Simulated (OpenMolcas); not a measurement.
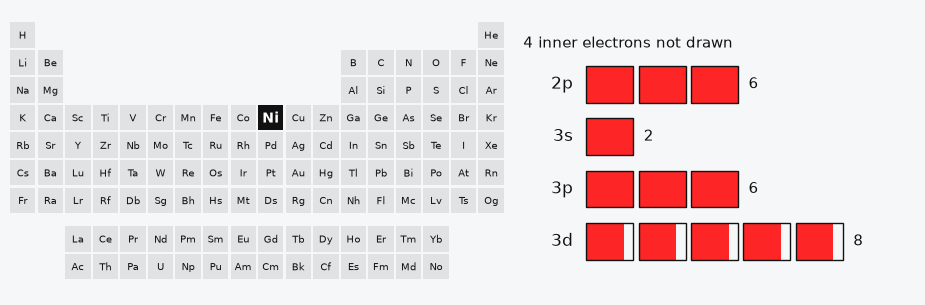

Fig. 1: Left, the place of nickel in the periodic table; right, the outer shells of the leading configuration of the lowest level: a box for each of the 2l + 1 orbitals, shaded by the share of the shell that is filled, with the electron count at the right.

**Multiconfigurational calculation for Ni²⁺**

System: Ni²⁺, among 4 point charges of −2 e at 1.97 Å, square (D4h), whose field is part of the energies.
Method: state-averaged CASSCF, active space 8 electrons in the shell 3d, basis ANO-RCC-VDZP, DKH2 scalar Hamiltonian, spin-orbit coupling by RASSI with atomic mean-field integrals (OpenMolcas).

**Input**
```
&GATEWAY
Coord
1

Ni 0.0 0.0 0.0
Basis=ANO-RCC-VDZP
Group=XYZ
NoMove
AngMom=0.0 0.0 0.0
AMFI
XField
2 Angstrom 0
1.970000 0.000000 0.000000 -2.000000
0.000000 1.970000 0.000000 -2.000000
&SEWARD
&RASSCF
FileOrb=start.orb
Symmetry=1
Spin=3
nActEl=8 0 0
Inactive=3 6
Ras2=5 0
CIRoot=10 10 1
SDav=10
CIMx=300
Iter=120 100
PrWF=0.3
OrbListing=Nothing
MaxOrb=0
>>> COPY $Project.JobIph JOB001
&RASSCF
FileOrb=start.orb
Symmetry=1
Spin=1
nActEl=8 0 0
Inactive=3 6
Ras2=5 0
CIRoot=15 15 1
SDav=15
CIMx=300
Iter=120 100
PrWF=0.3
OrbListing=Nothing
MaxOrb=0
>>> COPY $Project.JobIph JOB002
&RASSI
NrOfJobIphs=2 10 15
1 2 3 4 5 6 7 8 9 10
1 2 3 4 5 6 7 8 9 10 11 12 13 14 15
IphNames
JOB001
JOB002
EJob
SpinOrbit
DIPRint=1.0
SOCoupling=1000.0
Subsets=2
Property=9
'ANGMOM' 1 'ANGMOM' 2 'ANGMOM' 3 'MLTPL  1' 1 'MLTPL  1' 2 'MLTPL  1' 3
'AMFI' 1 'AMFI' 2 'AMFI' 3
SOProperty=3
'ANGMOM' 1 'ANGMOM' 2 'ANGMOM' 3
```

The file start.orb holds starting orbitals from an earlier step. A driver script formed the levels outside the program, from RASSI's spin-orbit matrix and the active-space energies, averaged over the components of each term or state.

Launched with:
```bash
OMP_NUM_THREADS=1 MOLCAS_MEM=1689 MOLCAS_PROJECT=a pymolcas a.inp > a.log  # once for each step of the input, in one work folder
```

**Log (extracts)**
```
--- SEWARD ---
Basis set label: NI.ANO-RCC...5S4P2D1F.

      Electronic valence basis set:
      ------------------
      Associated Effective Charge  28.000000 au
      Associated Actual Charge     28.000000 au
      Nuclear Model: Point charge

      Shell  nPrim  nBasis  Cartesian Spherical Contaminant
         s      21       5        X
         p      15       4        X
         d      10       2                 X
         f       6       1                 X
                  Relativistic Douglas-Kroll-Hess integrals:
                    - DKH order of Hamiltonian: 2
                    - DKH order of Properties : 0
                  Atomic mean-field integrals
--- RASSCF ---
Wave function specifications:
      -----------------------------

      Number of closed shell electrons          18
      Number of electrons in active shells       8
      Max number of holes in RAS1 space          0
      Max nr of electrons in RAS3 space          0
      Number of inactive orbitals                9
      Number of active orbitals                  5
      Number of secondary orbitals              20
      Spin quantum number                      1.0
      State symmetry                             1
Orbital specifications:
      -----------------------

      Symmetry species                           1   2
                                                ag  au
      Frozen orbitals                            0   0
      Inactive orbitals                          3   6
      Active orbitals                            5   0
      RAS1 orbitals                              0   0
      RAS2 orbitals                              5   0
      RAS3 orbitals                              0   0
      Secondary orbitals                         7  13
      Deleted orbitals                           0   0
      Number of basis functions                 15  19
      Number of CSFs                            10
      Number of root(s) required                10
      Iter CI   SX   CI       RASSCF       Energy    max ROT     max BLB   max BLB  Level Ln srch  Step   QN
          iter iter root      energy       change     param      element    value   shift minimum  type update
 Nr of preliminary CI iterations:   1
      Total energies have been shifted. Add                -1000.00 au
        1   1    7    0  -522.38082344    0.00E+00   1.04E-01*   8  15 1  4.04E-01*  0.07   0.00    SX    NO
        2   1    8    0  -522.42607958   -4.53E-02* -6.47E-02    6  12 2  2.77E-01*  0.36   0.00    SX    NO
        3   1    8    0  -522.45283911   -2.68E-02* -4.81E-02    5  11 2 -1.94E-01*  0.10   0.00    SX    NO
        4   1    8    0  -522.45941309   -6.57E-03* -4.34E-02    6  12 2  1.65E-01*  0.31   0.00    SX    NO
        5   1    7    0  -522.46754625   -8.13E-03* -1.76E-02    5  11 2 -1.39E-01*  0.12   0.56    LS   YES
        6   1    7    0  -522.48105553   -1.35E-02*  8.77E-03    4  10 2 -1.60E-02*  0.20   1.09    QN   YES
        7   1    6    0  -522.48141854   -3.63E-04*  5.18E-03    6   9 1 -6.81E-03*  0.20   1.60    LS   YES
        8   1    7    0  -522.48147729   -5.88E-05* -4.11E-03    6  12 2  6.21E-03*  0.20   1.01    QN   YES
        9   1    6    0  -522.48152551   -4.82E-05* -1.73E-03    6  12 2  2.00E-03*  0.20   1.42    LS   YES
       10   1    5    0  -522.48153017   -4.66E-06* -3.78E-04    7  14 1  4.56E-04*  0.20   1.00    QN   YES
       11   1    5    0  -522.48153057   -4.00E-07* -1.97E-04    5  12 1  1.42E-04*  0.20   1.52    LS   YES
       12   1    5    0  -522.48153063   -5.33E-08*  4.39E-05    4  10 2 -8.26E-05   0.20   1.00    QN   YES
       13   1    4    0  -522.48153063   -4.64E-09   2.41E-05    4  10 2 -1.52E-05   0.20   1.42    QN   YES
      Convergence after 13 iterations
       14   1    4    0  -522.48153063   -5.91E-10   2.41E-05    5  11 2  3.21E-06   0.20   1.42    QN   YES
      Natural orbitals and occupation numbers for root  1
      sym 1:   1.821449   1.178551   2.000000   1.821449   1.178551
      Natural orbitals and occupation numbers for root  2
      sym 1:   1.821449   1.178551   2.000000   1.821449   1.178551
      Natural orbitals and occupation numbers for root  3
      sym 1:   1.212233   1.212233   2.000000   1.787767   1.787767
::    RASSCF root number  1 Total energy:  -1522.53024525
::    RASSCF root number  2 Total energy:  -1522.53024525
::    RASSCF root number  3 Total energy:  -1522.52471759
::    RASSCF root number  4 Total energy:  -1522.51636568
::    RASSCF root number  5 Total energy:  -1522.50441927
::    RASSCF root number  6 Total energy:  -1522.50441927
::    RASSCF root number  7 Total energy:  -1522.49643830
::    RASSCF root number  8 Total energy:  -1522.43770215
::    RASSCF root number  9 Total energy:  -1522.38537678
::    RASSCF root number 10 Total energy:  -1522.38537678
--- RASSCF ---
Wave function specifications:
      -----------------------------

      Number of closed shell electrons          18
      Number of electrons in active shells       8
      Max number of holes in RAS1 space          0
      Max nr of electrons in RAS3 space          0
      Number of inactive orbitals                9
      Number of active orbitals                  5
      Number of secondary orbitals              20
      Spin quantum number                      0.0
      State symmetry                             1
Orbital specifications:
      -----------------------

      Symmetry species                           1   2
                                                ag  au
      Frozen orbitals                            0   0
      Inactive orbitals                          3   6
      Active orbitals                            5   0
      RAS1 orbitals                              0   0
      RAS2 orbitals                              5   0
      RAS3 orbitals                              0   0
      Secondary orbitals                         7  13
      Deleted orbitals                           0   0
      Number of basis functions                 15  19
      Number of CSFs                            15
      Number of root(s) required                15
      Iter CI   SX   CI       RASSCF       Energy    max ROT     max BLB   max BLB  Level Ln srch  Step   QN
          iter iter root      energy       change     param      element    value   shift minimum  type update
 Nr of preliminary CI iterations:   1
      Total energies have been shifted. Add                -1000.00 au
        1   1    6    0  -522.39723710    0.00E+00   3.19E-03    5  15 1  9.38E-03*  0.18   0.00    SX    NO
        2   1    7    0  -522.39730758   -7.05E-05* -2.48E-03    4  12 2 -1.12E-02*  0.17   0.00    SX    NO
        3   1    7    0  -522.39732037   -1.28E-05* -2.28E-03    4  12 2  8.16E-03*  0.18   0.00    SX    NO
        4   1    7    0  -522.39732984   -9.47E-06* -2.08E-03    4  12 2 -7.88E-03*  0.17   0.00    SX    NO
        5   1    7    0  -522.39733713   -7.29E-06* -9.90E-04    4  12 2  7.15E-03*  0.18   0.52    LS   YES
        6   1    5    0  -522.39737721   -4.01E-05* -7.37E-05    6   9 1 -9.08E-05   0.17   1.00    QN   YES
        7   1    5    0  -522.39737722   -1.20E-08*  6.12E-05    6   9 1 -4.08E-05   0.17   1.66    QN   YES
        8   1    4    0  -522.39737723   -3.24E-09   5.59E-06    5  15 1 -4.92E-06   0.17   1.07    QN   YES
      Convergence after  8 iterations
        9   1    4    0  -522.39737723   -9.35E-11   5.59E-06    4  12 2  1.63E-06   0.17   1.07    QN   YES
      Natural orbitals and occupation numbers for root  1
      sym 1:   1.994832   1.925157   1.925157   0.233864   1.920989
      Natural orbitals and occupation numbers for root  2
      sym 1:   2.000000   2.000000   2.000000   1.000000   1.000000
      Natural orbitals and occupation numbers for root  3
      sym 1:   1.294405   1.705595   2.000000   1.294405   1.705595
::    RASSCF root number  1 Total energy:  -1522.47898059
::    RASSCF root number  2 Total energy:  -1522.46109465
::    RASSCF root number  3 Total energy:  -1522.45125981
::    RASSCF root number  4 Total energy:  -1522.45125981
::    RASSCF root number  5 Total energy:  -1522.44920168
::    RASSCF root number  6 Total energy:  -1522.43371658
::    RASSCF root number  7 Total energy:  -1522.41861589
::    RASSCF root number  8 Total energy:  -1522.40995429
::    RASSCF root number  9 Total energy:  -1522.40995429
::    RASSCF root number 10 Total energy:  -1522.37208041
::    RASSCF root number 11 Total energy:  -1522.36948768
::    RASSCF root number 12 Total energy:  -1522.34855105
::    RASSCF root number 13 Total energy:  -1522.34855105
::    RASSCF root number 14 Total energy:  -1522.34117480
::    RASSCF root number 15 Total energy:  -1522.21677583
--- RASSI ---
SPIN-FREE ENERGIES:
  (Shifted by EMIN (a.u.) =      -1522.5302452513)

 SF State       Relative EMIN(au)   Rel lowest level(eV)    D:o, cm**(-1)      L_eff

     1             0.0000000000        0.0000000000              0.0000         3.0
     2             0.0000000000        0.0000000000              0.0000         3.0
     3             0.0055276621        0.1504153490           1213.1816         2.5
     4             0.0138795763        0.3776825108           3046.2149         3.0
     5             0.0258259771        0.7027606383           5668.1468         2.9
     6             0.0258259771        0.7027606383           5668.1468         2.9
     7             0.0338069527        0.9199340488           7419.7685         3.0
    11             0.0512646610        1.3949824909          11251.2926         3.0
    12             0.0691505980        1.8816836311          15176.8020         4.0
    13             0.0789854379        2.1493032576          17335.2999         2.3
    14             0.0789854379        2.1493032576          17335.2999         2.3
    15             0.0810435724        2.2053079504          17787.0082         3.4
     8             0.0925430993        2.5182260206          20310.8626         1.9
    16             0.0965286734        2.6266790161          21185.5950         2.3
    17             0.1116293619        3.0375896819          24499.8130         2.2
    18             0.1202909636        3.2732838734          26400.8149         3.9
    19             0.1202909636        3.2732838734          26400.8149         3.9
    10             0.1448684741        3.9420720032          31794.9549         1.3
     9             0.1448684741        3.9420720032          31794.9549         1.3
    20             0.1581648415        4.3038845916          34713.1703         3.8
    21             0.1607575758        4.3744364863          35282.2097         3.9
    22             0.1816942029        4.9441511325          39877.2682         3.9
    23             0.1816942029        4.9441511325          39877.2682         3.9
    24             0.1890704538        5.1448691450          41496.1681         3.9
    25             0.3134694261        8.5299376290          68798.5867         0.3
     Dipole printing threshold changed to   1.00000000E+00
Eigenvalues of complex Hamiltonian:
   -----------------------------------
  (Shifted by EMIN (a.u.) =      -1522.5302452513)

 SO State       Relative EMIN(au)   Rel lowest level(eV)    D:o, cm**(-1)     J-value

     1            -0.0044339498        0.0000000000              0.0000         1.8
     2            -0.0042155245        0.0059436547             47.9388         1.7
     3            -0.0008080053        0.0986669767            795.8028         2.4
     4            -0.0008080053        0.0986669767            795.8028         2.4
     5             0.0023656619        0.1850268602           1492.3423         2.5
     6             0.0035208161        0.2164602075           1745.8693         1.9
     7             0.0043224164        0.2382728637           1921.8003         3.0
     8             0.0052893902        0.2645855602           2134.0265         2.7
     9             0.0052893902        0.2645855602           2134.0265         2.7
    10             0.0136740956        0.4927450177           3974.2566         2.3
    11             0.0136740956        0.4927450177           3974.2566         2.3
    12             0.0146920831        0.5204458684           4197.6790         2.2
    13             0.0235655827        0.7619060941           6145.1871         3.2
    14             0.0251440004        0.8048570274           6491.6097         3.0
    15             0.0251440004        0.8048570274           6491.6097         3.0
    16             0.0254508382        0.8132065098           6558.9528         2.5
    17             0.0267958150        0.8498051931           6854.1411         2.8
    18             0.0272124364        0.8611420391           6945.5790         2.5
    19             0.0350447402        1.0742698824           8664.5709         2.1
    20             0.0350447402        1.0742698824           8664.5709         2.1
    21             0.0352617227        1.0801742766           8712.1931         2.0
    22             0.0518851251        1.5325200993          12360.6082         1.9
    23             0.0692974201        2.0063327856          16182.1652         1.6
    24             0.0786002924        2.2594768366          18223.9097         2.0
    25             0.0786002924        2.2594768366          18223.9097         2.0
    26             0.0812542126        2.3316936846          18806.3779         1.8
    27             0.0925779921        2.6398294223          21291.6602         2.3
    28             0.0933041206        2.6595883842          21451.0270         2.1
    29             0.0933041206        2.6595883842          21451.0270         2.1
    30             0.0964997584        2.7465461208          22152.3884         1.5
    31             0.1112797842        3.1487311104          25396.2291         1.2
    32             0.1204078218        3.3971176659          27399.6018         2.8
    33             0.1204078218        3.3971176659          27399.6018         2.8
    34             0.1433599515        4.0216769333          32437.0120         1.3
    35             0.1437269286        4.0316628893          32517.5542         1.3
    36             0.1449627920        4.0652924456          32788.7948         1.5
    37             0.1449627920        4.0652924456          32788.7948         1.5
    38             0.1463253224        4.1023687877          33087.8357         1.2
    39             0.1464316037        4.1052608478          33111.1617         1.3
    40             0.1585228223        4.4342796673          35764.8775         3.2
    41             0.1609814040        4.5011810840          36304.4738         3.4
Weights of the five most important spin-orbit-free states for each spin-orbit state.

 SO State  Total energy (au)           Spin-free states, spin, and weights
 -------------------------------------------------------------------------------------------------------
    1        -0.004434       2 1.0  0.4879    1 1.0  0.4879    3 1.0  0.0195    5 1.0  0.0014    6 1.0  0.0014
    2        -0.004216       2 1.0  0.4964    1 1.0  0.4964    6 1.0  0.0028    5 1.0  0.0028   12 0.0  0.0017
    3        -0.000808       2 1.0  0.9258    3 1.0  0.0397    4 1.0  0.0313    7 1.0  0.0016    6 1.0  0.0006
    4        -0.000808       1 1.0  0.9258    3 1.0  0.0397    4 1.0  0.0313    7 1.0  0.0016    5 1.0  0.0006
    5         0.002366       2 1.0  0.4438    1 1.0  0.4438    4 1.0  0.0971    6 1.0  0.0074    5 1.0  0.0074
    6         0.003521       1 1.0  0.4941    2 1.0  0.4941    6 1.0  0.0048    5 1.0  0.0048   16 0.0  0.0015
    7         0.004322       3 1.0  0.9380    5 1.0  0.0181    6 1.0  0.0181   11 0.0  0.0089    1 1.0  0.0078
    8         0.005289       3 1.0  0.9371    2 1.0  0.0192    1 1.0  0.0192    6 1.0  0.0107    5 1.0  0.0107
    9         0.005289       3 1.0  0.9371    1 1.0  0.0192    2 1.0  0.0192    5 1.0  0.0107    6 1.0  0.0107
   10         0.013674       4 1.0  0.9393    7 1.0  0.0191    2 1.0  0.0174    1 1.0  0.0174    6 1.0  0.0029
   11         0.013674       4 1.0  0.9393    7 1.0  0.0191    1 1.0  0.0174    2 1.0  0.0174    5 1.0  0.0029
   12         0.014692       4 1.0  0.8767    2 1.0  0.0529    1 1.0  0.0529    6 1.0  0.0079    5 1.0  0.0079
```

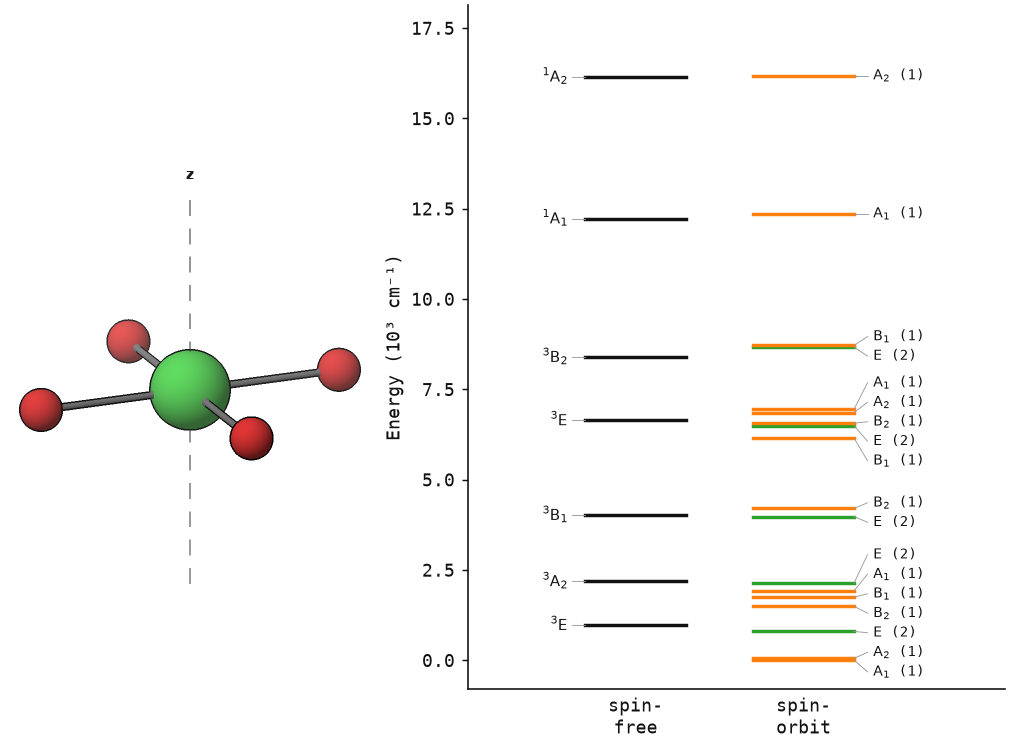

Fig. 2: Ni²⁺ (3d⁸) among 4 point charges of −2 e at 1.97 Å, arranged as: square (D4h), with its levels. Labels give the representation in O, Td, D4 or D3 as the site allows (double group for half-integer spin) where it could be assigned and, in brackets, the degeneracy; spin-free states, where drawn, share the zero of the spin-orbit levels. The ground level is A₁, non-degenerate, 100 % from states of spin multiplicity 3. The next level lies at 48 cm⁻¹ (A₂). The lowest spin-free state is ³E, from the free-ion F term; of the same spin there follow at 1,210 cm⁻¹ (³A₂), 3,050 cm⁻¹ (³B₁) and 5,670 cm⁻¹ (³E) above it.

**Results in brief**

| quantity | value |
| --- | --- |
| outcome | converged |
| energy of the lowest spin-free term | −1522.53025 hartree |
| energy of the lowest spin-orbit level | −1522.53468 hartree |
| largest spread among components of a term | 0.0 cm⁻¹ |
| hardware | 1 thread of Arm Neoverse V2, 24 GiB of memory available, shared host |
| wall time | 4.8 s |
| peak memory | 0.35 GiB |

**Remarks**

Without dynamic correlation the splittings between terms come out too large, often by 20 to 50 %. Limits: point charges lack covalency, field too small at true ligand charges.
